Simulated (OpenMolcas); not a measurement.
# Re⁶⁺ among point charges: CASSCF and CASPT2 levels and susceptibility

Aim: the splitting of the states of Re⁶⁺ in the field of 6 point charges, its lowest levels with spin-orbit coupling and its magnetic susceptibility.

Program: OpenMolcas 26.06. Level of theory: state-averaged CASSCF and CASPT2, spin-orbit coupling by RASSI with atomic mean-field integrals. These are calculated values, not measurements, unless marked.

## (1) Starting point

| Quantity | Value |
| --- | --- |
| Species | Re⁶⁺ (rhenium, Z = 75, 69 electrons) |
| Basis | ANO-RCC-VDZP [7s6p4d2f1g], 68 functions |
| Scalar Hamiltonian | DKH2, point nucleus |
| Inactive shells | 1s 2s 2p 3s 3p 3d 4s 4p 4d 4f 5s 5p |
| Active space | 1 electron in 5 orbitals (5d) |
| Some configurations of this space | 5d |
| Orbitals | optimised for each spin and parity, averaged over all roots |

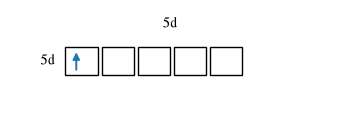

Outer shells as boxes.

The ion sits among 6 point charges of -1.7 e arranged as an octahedron (Oh), 2.06 Å from the ion.

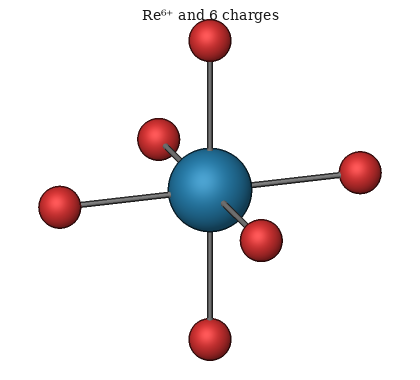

The ion and the point charges (red).

The work runs as a chain of OpenMolcas steps in one folder; each step below is one input file. Labels, J, g values, rates, χT and fits are worked out afterwards by a script from the matrices that RASSI stores. The input lists half of the charges; inversion (Group=XYZ) makes the rest.

## (2) Basis and integrals

a.inp reads:

```
&GATEWAY
Coord
1

Re 0.0 0.0 0.0
Basis=ANO-RCC-VDZP
Group=XYZ
NoMove
AngMom=0.0 0.0 0.0
AMFI
XField
3 Angstrom 0
2.060000 0.000000 0.000000 -1.700000
0.000000 2.060000 0.000000 -1.700000
0.000000 0.000000 2.060000 -1.700000
&SEWARD
```

Command:

```
$ OMP_NUM_THREADS=1 MOLCAS_MEM=1689 MOLCAS_PROJECT=a pymolcas a.inp > a.log
```

The log of the run:

```text
Basis set label: RE.ANO-RCC...7S6P4D2F1G.

      Electronic valence basis set:
      ------------------
      Associated Effective Charge  75.000000 au
      Associated Actual Charge     75.000000 au
      Nuclear Model: Point charge

      Shell  nPrim  nBasis  Cartesian Spherical Contaminant
         s      24       7        X
         p      21       6        X
         d      15       4                 X
         f      11       2                 X
         g       4       1                 X
                  Relativistic Douglas-Kroll-Hess integrals:
                    - DKH order of Hamiltonian: 2
                    - DKH order of Properties : 0
                  Atomic mean-field integrals
```

## (3) Reference wave functions, doublets of even parity, 5 roots

a.inp reads:

```
&RASSCF
FileOrb=start.orb
Symmetry=1
Spin=2
nActEl=1 0 0
Inactive=15 19
Ras2=5 0
CIRoot=5 5 1
SDav=5
CIMx=300
Iter=120 100
PrWF=0.3
OrbListing=Nothing
MaxOrb=0
>>> COPY $Project.JobIph JOB001
```

Command:

```
$ OMP_NUM_THREADS=1 MOLCAS_MEM=1689 MOLCAS_PROJECT=a pymolcas a.inp > a.log
```

start.orb holds the contracted functions of the basis, ordered by shell, or the orbitals of the step before.

The log of the run, shortened:

```text
[...]
      Number of active orbitals                  5
[...]
      Spin quantum number                      0.5
[...]
      Active orbitals                            5   0
[...]
      Number of CSFs                             5
      Number of root(s) required                 5
[...]
      Convergence after  8 iterations
[...]
      Natural orbitals and occupation numbers for root  1
      sym 1:  -0.000000   0.000000   0.000000   1.000000   0.000000
      Natural orbitals and occupation numbers for root  2
      sym 1:   1.000000   0.000000  -0.000000   0.000000  -0.000000
      Natural orbitals and occupation numbers for root  3
      sym 1:  -0.000000   1.000000   0.000000   0.000000   0.000000
::    RASSCF root number  1 Total energy: -16684.69126821
::    RASSCF root number  2 Total energy: -16684.69126821
::    RASSCF root number  3 Total energy: -16684.69126821
::    RASSCF root number  4 Total energy: -16684.65902620
::    RASSCF root number  5 Total energy: -16684.65902620
```

## (4) State interaction with spin-orbit coupling

a.inp reads:

```
&RASSI
NrOfJobIphs=1 5
1 2 3 4 5
IphNames
JOB001
EJob
SpinOrbit
DIPRint=1.0
SOCoupling=1000.0
Subsets=2
Property=9
'ANGMOM' 1 'ANGMOM' 2 'ANGMOM' 3 'MLTPL  1' 1 'MLTPL  1' 2 'MLTPL  1' 3
'AMFI' 1 'AMFI' 2 'AMFI' 3
SOProperty=3
'ANGMOM' 1 'ANGMOM' 2 'ANGMOM' 3
```

Command:

```
$ OMP_NUM_THREADS=1 MOLCAS_MEM=1689 MOLCAS_PROJECT=a pymolcas a.inp > a.log
```

The log of the run, shortened:

```text
SPIN-FREE ENERGIES:
  (Shifted by EMIN (a.u.) =     -16684.6912682084)
 SF State       Relative EMIN(au)   Rel lowest level(eV)    D:o, cm**(-1)      L_eff
     1             0.0000000000        0.0000000000              0.0000         2.0
     2             0.0000000000        0.0000000000              0.0000         2.0
     3             0.0000000000        0.0000000000              0.0000         2.0
     4             0.0322420065        0.8773496925           7076.3025         2.0
     5             0.0322420065        0.8773496925           7076.3025         2.0
     Dipole printing threshold changed to   1.00000000E+00
Eigenvalues of complex Hamiltonian:
   -----------------------------------
  (Shifted by EMIN (a.u.) =     -16684.6912682084)
 SO State       Relative EMIN(au)   Rel lowest level(eV)    D:o, cm**(-1)     J-value
     1            -0.0244071253        0.0000000000              0.0000         1.3
     2            -0.0244071253        0.0000000000              0.0000         1.1
     3            -0.0244071253        0.0000000000              0.0000         1.1
     4            -0.0244071253        0.0000000000              0.0000         1.3
     5             0.0219578761        1.2616559607          10175.9416         2.0
     6             0.0219578761        1.2616559607          10175.9416         2.0
     7             0.0456701937        1.9069009947          15380.1938         1.9
     8             0.0456701937        1.9069009947          15380.1938         2.0
     9             0.0456701937        1.9069009947          15380.1938         2.0
    10             0.0456701937        1.9069009947          15380.1938         1.9
Weights of the five most important spin-orbit-free states for each spin-orbit state.
[...]
```

These steps took 1.8 s in all on 1 thread of Arm Neoverse V1, shared host.

Spin-free states, with their symmetry labels:

```csv
state,degeneracy,E (cm-1),free-ion L (%)
2T2,3,0,D (100)
2E,2,7076,D (100)
```

With spin-orbit coupling:

```
E (cm-1)  Degeneracy  Label  2S+1               g
     0.0           4     Γ8     2                
   10176           2     Γ7     2  2.00 2.00 2.00
   15380           4     Γ8     2
```

Principal g values are given for doublets only; a zero marks a field direction without first-order Zeeman splitting.

Powder χT (cm³ K/mol): 0.23 at 2 K, 0.23 at 5 K, 0.23 at 10 K, 0.23 at 20 K, 0.23 at 50 K, 0.23 at 100 K, 0.23 at 150 K, 0.24 at 200 K, 0.24 at 250 K, 0.24 at 300 K.

A ligand-field fit to the states below 45000 cm-1 gives 10Dq = 7076 cm-1, the gap between the two states.

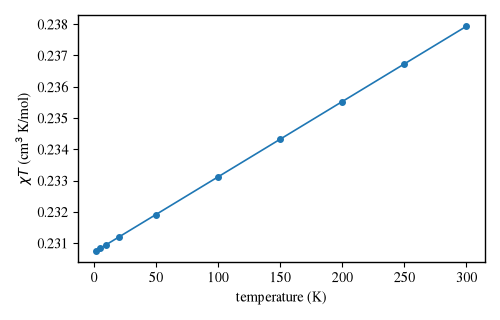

χT against temperature.

## (5) CASPT2: IPEA 0.25, imaginary shift 0.1 (closed shells correlated: 5s 5p)

a.inp reads:

```
>>> COPY JOB001 $Project.JobIph
&CASPT2
Multistate=5 1 2 3 4 5
NoMult
Frozen=14 16
IPEA=0.25
Imaginary=0.1
MaxIter=60
WThr=0.0 0.3 0.05
PrWF=0.5
NoMix
```

The log of the run:

```text
Orbital specifications:
      -----------------------

      Symmetry species                           1   2
                                                ag  au
      Frozen orbitals                           14  16
      Inactive orbitals                          1   3
      Active orbitals                            5   0
      Secondary orbitals                        16  13
      Deleted orbitals                           0   0
      Number of basis functions                 36  32
Type of calculation                        SS-CASPT2
      Fock operator                              state-specific
      IPEA shift                                 0.25
      Real shift                                 0.00
      Imaginary shift                            0.10
      The input orbitals will be transformed to quasi-canonical
Reference energy:      -16684.6912682084
      E2 (Non-variational):      -0.1475572047
      Shift correction:          -0.0000433190
      E2 (Variational):          -0.1476005236
      Total energy:          -16684.8388687320
      Residual norm:              0.0000000549
      Reference weight:           0.97641
      Contributions to the CASPT2 correlation energy
      Active & Virtual Only:         -0.0000000000
      One Inactive Excited:          -0.0294303003
      Two Inactive Excited:          -0.1181269043
Reference energy:      -16684.6912682084
      E2 (Non-variational):      -0.1480496017
      Shift correction:          -0.0000438421
      E2 (Variational):          -0.1480934437
      Total energy:          -16684.8393616521
      Residual norm:              0.0000000556
      Reference weight:           0.97623
      Contributions to the CASPT2 correlation energy
      Active & Virtual Only:         -0.0000000000
      One Inactive Excited:          -0.0299144444
      Two Inactive Excited:          -0.1181351573
::    CASPT2 Root  1     Total energy: -16684.83886873
::    CASPT2 Root  2     Total energy: -16684.83936165
::    CASPT2 Root  3     Total energy: -16684.83936557
::    CASPT2 Root  4     Total energy: -16684.80649368
::    CASPT2 Root  5     Total energy: -16684.80647646
```

This run: 0.72 s of run time, 1 thread of Arm Neoverse V1, shared host.

SS-CASPT2: lowest energy less the reference's lowest, -0.1479 hartree; reference weights 0.976.

Spin-free states, with their symmetry labels:

```csv
state,degeneracy,E (cm-1),free-ion L (%)
2T2,3,0,D (100)
2E,2,7180,D (100)
```

With spin-orbit coupling:

```csv
E (cm-1),Degeneracy,Label,2S+1,g
0,4,Γ8,2,
10160,2,Γ7,2,2.00 2.00 2.00
15440,4,Γ8,2,
```

Powder χT (cm³ K/mol): 0.23 at 2 K, 0.23 at 5 K, 0.23 at 10 K, 0.23 at 20 K, 0.23 at 50 K, 0.23 at 100 K, 0.23 at 150 K, 0.23 at 200 K, 0.24 at 250 K, 0.24 at 300 K.

A ligand-field fit to the states below 45000 cm-1 gives 10Dq = 7180 cm-1, the gap between the two states.

## (6) The methods side by side

A. CASSCF
B. SS-CASPT2, IPEA 0.25, imaginary shift 0.1 (closed shells correlated: 5s 5p)

```csv
method,ground state,first state of that spin (cm-1),first gap with spin-orbit (cm-1),χT at 300 K
A,2T2,2E 7076,10175.9,0.24
B,2T2,2E 7180,10156.2,0.24
```

## (7) What came out

| quantity | value |
| --- | --- |
| method | SS-CASPT2, IPEA 0.25, imaginary shift 0.1 (closed shells correlated: 5s 5p) |
| spin-free ground state | 2T2, 3-fold in its orbital part |
| first state of the same spin within the active space | 2E at 7180 cm⁻¹ |
| lowest level | 4-fold Γ8 |
| next level | 10156.2 cm⁻¹ |
| χT at 300 K | 0.24 cm³ K/mol |
| effective moment at 300 K | 1.38 μB |

Cost by method:

```csv
method,time of its own steps,time with the reference
A. CASSCF,1.8 s,1.8 s
"B. SS-CASPT2, IPEA 0.25, imaginary shift 0.1, +5s 5p",0.72 s,2.5 s
```

Times are of one thread on a shared host.

What this shows: The spin-free ground state (2T2) comes to 100 % from free-ion D terms and keeps the highest spin of the shell. χT at 300 K is 0.24, against 0.38 cm³ K/mol for the spin alone, so orbital moment lowers it. A ligand-field fit to the states below 45000 cm-1 gives 10Dq = 7180 cm-1, the gap between the two states. CASPT2 does not keep the components of a term degenerate, and the means are used. The field of point charges can differ much from that of real complexes. This is an electrostatic model: the charges have no orbitals.
